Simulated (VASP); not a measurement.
# Lattice of TePb (Altaite) across functionals and dispersion corrections

How close do the usual functionals, with and without dispersion, come to the cell of TePb (Altaite)? The levels: PBE, LDA, r2SCAN and PBE + D3(BJ). LASPH is on for some levels and off for others; the table marks which. The start is a cell from a database of measured crystal structures.

Method: PBE; plane waves and PAW (Te, Pb_d), in the first sound run; inputs show where later runs differ, in VASP 6.6.1.

Experimental background.

For PbTe, rocksalt (melt-grown single-crystal fragment, about 42 um across, 125 K), “Correlated local dipoles in PbTe” (2017, arxiv:1709.02863) gives, by single-crystal x-ray diffraction: lattice constant a (cubic lattice constant a at 125 K) 6.4397 ± 0.0001 Å.

### 1. The structure

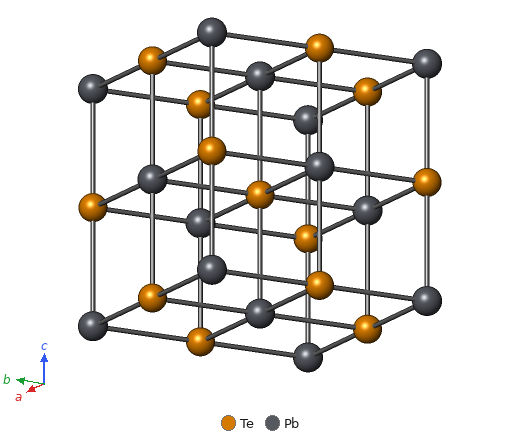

Start, viewed from a free direction; tellurium orange, lead dark grey. This picture shows the conventional cell, with its axes. Some periodic images of atoms are drawn too.

### 2. Relaxation with PBE

Properties are meant for the cell that this level of theory prefers, so cell and atoms are relaxed first (ISIF = 3) until forces and stress are small; EDIFFG sets the threshold. PBE, the usual starting point, adds the gradient of the density.

INCAR

```
SYSTEM = TePb
PREC = Accurate
ENCUT = 520
EDIFF = 1E-06
NELM = 100
ISMEAR = -1
SIGMA = 0.05
LREAL = .FALSE.
ALGO = Normal
GGA = PE
NBANDS = 16
LORBIT = 11
LWAVE = .FALSE.
LCHARG = .FALSE.
KPAR = 2
IBRION = 2
NSW = 60
ISIF = 3
EDIFFG = -0.01
```

POSCAR

```
TePb
1.0
    0.0000000000      3.2270500000      3.2270500000
    3.2270500000      0.0000000000      3.2270500000
    3.2270500000      3.2270500000      0.0000000000
Te Pb
1 1
Direct
    0.5000000000      0.5000000000      0.5000000000
    0.0000000000      0.0000000000      0.0000000000
```

KPOINTS

```
Automatic mesh
0
Gamma
7 7 7
0 0 0
```

The projector-augmented-wave data sets are Te and Pb_d (PBE family, release 64).

Run with:

```console
> mpirun -np 2 vasp_std
```

The program printed:

```text
[banner, memory and clock lines left out]
running    2 mpi-ranks, on    1 nodes
 distrk:  each k-point on    1 cores,    2 groups
 distr:  one band on    1 cores,    1 groups

 POSCAR found type information on POSCAR TePb
 POSCAR found :  2 types and       2 ions
 LDA part: xc-table for (Slater+PW92), standard interpolation
 POSCAR, INCAR and KPOINTS ok, starting setup
 FFT: planning ... GRIDC
 FFT: planning ... GRID_SOFT
 FFT: planning ... GRID
 WAVECAR not read
 entering main loop
       N       E                     dE             d eps       ncg     rms          rms(c)
DAV:   1     0.145845758311E+03    0.14585E+03   -0.92411E+03   640   0.121E+03
DAV:   2     0.205938022134E+01   -0.14379E+03   -0.14062E+03   688   0.307E+02
DAV:   3    -0.737822163164E+01   -0.94376E+01   -0.94090E+01   848   0.824E+01
DAV:   4    -0.760750599213E+01   -0.22928E+00   -0.22923E+00   816   0.153E+01
DAV:   5    -0.761828869617E+01   -0.10783E-01   -0.10783E-01   904   0.285E+00    0.337E+00
DAV:   6    -0.750065325468E+01    0.11764E+00   -0.27329E-01   928   0.379E+00    0.211E+00
DAV:   7    -0.749744818322E+01    0.32051E-02   -0.83279E-02   800   0.146E+00    0.919E-01
DAV:   8    -0.749918791413E+01   -0.17397E-02   -0.93895E-03   832   0.100E+00    0.132E-01
DAV:   9    -0.749915045548E+01    0.37459E-04   -0.10248E-03   968   0.340E-01    0.502E-02
DAV:  10    -0.749918621707E+01   -0.35762E-04   -0.12863E-04   768   0.846E-02    0.198E-02
DAV:  11    -0.749919331694E+01   -0.70999E-05   -0.22253E-05   888   0.348E-02    0.114E-02
DAV:  12    -0.749919339376E+01   -0.76816E-07   -0.98883E-07   592   0.103E-02
   1 F= -.74991934E+01 E0= -.74991921E+01  d E =-.749919E+01
 curvature:   0.00 expect dE= 0.000E+00 dE for cont linesearch  0.000E+00
 trial: gam= 0.00000 g(F)=  0.000E+00 g(S)=  0.639E-01 ort = 0.000E+00 (trialstep = 0.100E+01)
 search vector abs. value=  0.639E-01
 bond charge predicted
       N       E                     dE             d eps       ncg     rms          rms(c)
DAV:   1    -0.830551711931E+01   -0.80632E+00   -0.26213E+01   808   0.875E+01    0.467E+00
DAV:   2    -0.764860379568E+01    0.65691E+00   -0.13114E+00   800   0.184E+01    0.179E+00
DAV:   3    -0.752104991283E+01    0.12755E+00   -0.54072E-01   824   0.109E+01    0.395E-01
DAV:   4    -0.752131532269E+01   -0.26541E-03   -0.92151E-03   712   0.970E-01    0.287E-01
DAV:   5    -0.752117570498E+01    0.13962E-03   -0.20722E-03   776   0.400E-01    0.862E-02
DAV:   6    -0.752113530395E+01    0.40401E-04   -0.21622E-04   904   0.221E-01    0.239E-02
DAV:   7    -0.752114264996E+01   -0.73460E-05   -0.10375E-05   704   0.336E-02    0.339E-03
DAV:   8    -0.752114350478E+01   -0.85482E-06   -0.73105E-07   608   0.123E-02
   2 F= -.75211435E+01 E0= -.75211428E+01  d E =-.219501E-01
 trial-energy change:   -0.021950  1 .order   -0.023086   -0.063857    0.017684
 step:   0.7682(harm=  0.7831)  dis= 0.00000  next Energy=    -7.523207 (dE=-0.240E-01)
 bond charge predicted
       N       E                     dE             d eps       ncg     rms          rms(c)
DAV:   1    -0.756638104860E+01   -0.45238E-01   -0.13160E+00   808   0.178E+01    0.111E+00
DAV:   2    -0.752943891152E+01    0.36942E-01   -0.71215E-02   800   0.438E+00    0.410E-01
DAV:   3    -0.752304544942E+01    0.63935E-02   -0.26549E-02   832   0.242E+00    0.842E-02
DAV:   4    -0.752309431724E+01   -0.48868E-04   -0.43842E-04   672   0.194E-01    0.627E-02
DAV:   5    -0.752312571903E+01   -0.31402E-04   -0.11339E-04   752   0.909E-02    0.160E-02
DAV:   6    -0.752312482746E+01    0.89157E-06   -0.90955E-06   872   0.454E-02
   3 F= -.75231248E+01 E0= -.75231241E+01  d E =-.239314E-01
 curvature:  -0.39 expect dE=-0.192E-06 dE for cont linesearch -0.192E-06
 trial: gam=-0.00277 g(F)=  0.101E-64 g(S)=  0.492E-06 ort = 0.177E-03 (trialstep = 0.954E+00)
 search vector abs. value=  0.104E-09
 reached required accuracy - stopping structural energy minimisation
```

The job ended after 12 s (2 MPI ranks of Intel Xeon 6975P-C (Granite Rapids), shared host; peak memory 0.42 GiB).

The logs omit lines about the potential files and the build; timing stands in the text.

OUTCAR, selected parts (step 2):

```text
ion  position               nearest neighbor table
   1  0.500  0.500  0.500-   2 3.23   2 3.23   2 3.23   2 3.23   2 3.23   2 3.23
   2  0.000  0.000  0.000-   1 3.23   1 3.23   1 3.23   1 3.23   1 3.23   1 3.23

  LATTYP: Found a face centered cubic cell.
 ALAT       =     6.4541000000

 Subroutine GETGRP returns: Found 48 space group operations
 (whereof 48 operations were pure point group operations)

The static configuration has the point symmetry O_h .

 Found     20 irreducible k-points:

   k-points           NKPTS =     20   k-points in BZ     NKDIM =     20   number of bands    NBANDS=     16

   dimension x,y,z NGX =    36 NGY =   36 NGZ =   36
   dimension x,y,z NGXF=    72 NGYF=   72 NGZF=   72

   ENCUT  =  520.0 eV  38.22 Ry    6.18 a.u.   8.49  8.49  8.49*2*pi/ulx,y,z

   NELECT =      20.0000    total number of electrons

 k-points in reciprocal lattice and weights: Automatic mesh
   0.00000000  0.00000000  0.00000000       0.003
   0.14285714  0.00000000  0.00000000       0.023
   0.28571429  0.00000000  0.00000000       0.023
   0.42857143  0.00000000  0.00000000       0.023
   0.14285714  0.14285714  0.00000000       0.017
   0.28571429  0.14285714  0.00000000       0.070
   0.42857143  0.14285714  0.00000000       0.070
  -0.42857143  0.14285714  0.00000000       0.070
  -0.28571429  0.14285714  0.00000000       0.070
[...]
-0.42857143  0.42857143  0.14285714       0.070
  -0.28571429  0.42857143  0.14285714       0.070

 average (electrostatic) potential at core
       1 -88.6610       2 -92.2017

 E-fermi :   5.4705

 k-point     1 :       0.0000    0.0000    0.0000
  band No.  band energies     occupation
    ...
      6      -6.6137      2.00000
      7      -0.6960      2.00000
      8       3.8503      2.00000
      9       3.8503      2.00000
     10       3.8503      2.00000
     11       9.0390      0.00000
     12       9.0390      0.00000
     13       9.0390      0.00000
     14      10.9226      0.00000
     15      10.9226      0.00000
    ...

 k-point     2 :       0.1429    0.0000    0.0000
  band No.  band energies     occupation
    ...
      6      -6.4511      2.00000
      7      -1.1688      2.00000
      8       3.8996      2.00000
      9       3.8996      2.00000
     10       4.0946      2.00000
     11       8.1365      0.00000
     12       8.3536      0.00000
     13       8.3536      0.00000
     14      10.7723      0.00000
     15      11.2859      0.00000
    ...

 k-point     3 :       0.2857    0.0000    0.0000
  band No.  band energies     occupation
    ...
      6      -5.9946      2.00000
      7      -2.1987      2.00000
      8       4.0502      2.00000
      9       4.0502      2.00000
     10       4.5324      2.00000
     11       6.8747      0.00000
     12       7.2600      0.00000
     13       7.2600      0.00000
     14      11.2847      0.00000
     15      12.2764      0.00000
    ...

  Total        0.0026087      0.0026087      0.0026087      0.0000000      0.0000000     -0.0000000
  in kB        0.0590475      0.0590475      0.0590475      0.0000000      0.0000000     -0.0000000
  external PRESSURE =       0.0590475 kB  Pullay stress =       0.0000000 kB

  energy-cutoff  :      520.00
  volume of cell :       70.78
      direct lattice vectors                 reciprocal lattice vectors
     0.000000000  3.283225421  3.283225421    -0.152289269  0.152289269  0.152289269
     3.283225421  0.000000000  3.283225421     0.152289269 -0.152289269  0.152289269
     3.283225421  3.283225421 -0.000000000     0.152289269  0.152289269 -0.152289269

 POSITION                                       TOTAL-FORCE (eV/Angst)
 -----------------------------------------------------------------------------------
      3.28323      3.28323      3.28323         0.000000      0.000000     -0.000000
      0.00000      0.00000      0.00000         0.000000      0.000000      0.000000
 -----------------------------------------------------------------------------------
    total drift:                               -0.000000      0.000000      0.000000

  FREE ENERGIE OF THE ION-ELECTRON SYSTEM (eV)
  ---------------------------------------------------
  free  energy   TOTEN  =        -7.5231248275 eV

  energy  without entropy=       -7.5231233080  energy(sigma->0) =       -7.52312407

 reached required accuracy - stopping structural energy minimisation

 total charge
# of ion       s       p       d       tot
------------------------------------------
    1        1.373   1.990   0.015   3.378
    2        1.462   0.552   9.830  11.844
--------------------------------------------------
tot          2.835   2.542   9.845  15.222

[... 3 further parts left out ...]
```

CONTCAR:

```
TePb
   1.00000000000000
     0.0000000000000000    3.2832254213827485    3.2832254213827485
     3.2832254213827485    0.0000000000000000    3.2832254213827485
     3.2832254213827485    3.2832254213827485   -0.0000000000000000
  Te              Pb
     1     1
Direct
     0.5000000000000000    0.5000000000000000    0.5000000000000000
     0.0000000000000000    0.0000000000000000    0.0000000000000000
```

The gap is read on the k-mesh alone, so it is an upper bound where the band edges lie off the mesh. The run keeps the 48 symmetry operations of its start, so it cannot find a distortion of lower symmetry.

The steps of the relaxation:

| step | energy less that of the first step (eV) | largest force (eV/Å) | pressure (GPa) | volume (Å³) |
| --- | --- | --- | --- | --- |
| 1 | 0.0000 | 0.0000 | 2.24 | 67.21 |
| 2 | -0.0220 | 0.0000 | -0.58 | 71.89 |
| 3 | -0.0239 | 0.0000 | 0.01 | 70.78 |

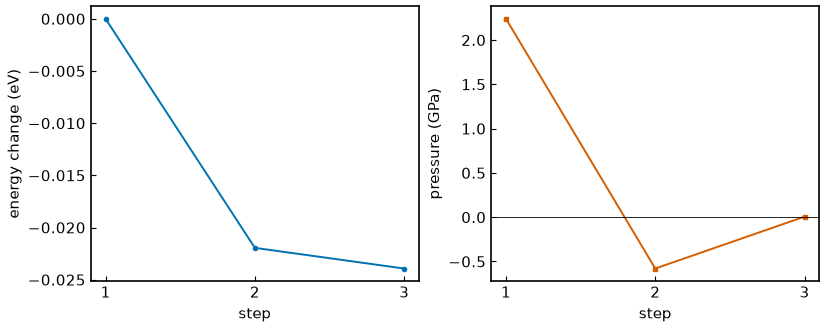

Energy and pressure along the relaxation.

| conventional cell, symmetrised | before | after | change |
| --- | --- | --- | --- |
| a (Å) | 6.454 | 6.566 | +1.7 % |
| b (Å) | 6.454 | 6.566 | +1.7 % |
| c (Å) | 6.454 | 6.566 | +1.7 % |
| volume (Å³/atom) | 33.61 | 35.39 | +5.3 % |

The relaxed structure:

```
Te Pb
1.0
     0.00000    3.28323    3.28323
     3.28323    0.00000    3.28323
     3.28323    3.28323    0.00000
Te Pb
1 1
Cartesian
  3.2832 3.2832 3.2832
  0.0000 0.0000 0.0000
```

Numbers from this step:

```
electrons                       : 20
bands                           : 16
irreducible k-points            : 20
symmetry operations             : 48
free energy (TOTEN)             : -7.523 eV
Fermi energy                    : 5.471 eV
pressure                        : 0.005905 GPa
metallic                        : no
valence top at k                : 0.4286, 0, 0
conduction bottom at k          : 0.4286, 0, 0
least direct gap at k           : 0.4286, 0, 0
SCF cycles over all ionic steps : 26
gap on the k-mesh               : 1.076 eV
least direct gap on the k-mesh  : 1.076 eV
```

It ends with forces that vanish by symmetry and a pressure of 0.01 GPa. The volume lies +5.3 % from that of the database's start. The conventional cell has a = 6.566 Å.

(Part 1 of 3 ends here.)

[Lines on the potential files, build, host, timing and source positions are cut from VASP's logs without a mark.]

[Logs are printed without paths, hosts, clocks, repeated set-up lines and the standing remarks that a program may print on its own settings, such as how far it seeks lower states.]

[Hosts, paths, dates, database ids (printed as entryN), source tags and the programs' standing remarks are cut or masked in the printed files.]

[A measured line is paired with the nearest computed mode of its activity, which favours agreement.]

[In band tables of VASP the shares of atoms and orbitals are scaled to a sum of 1 inside the atoms' spheres.]
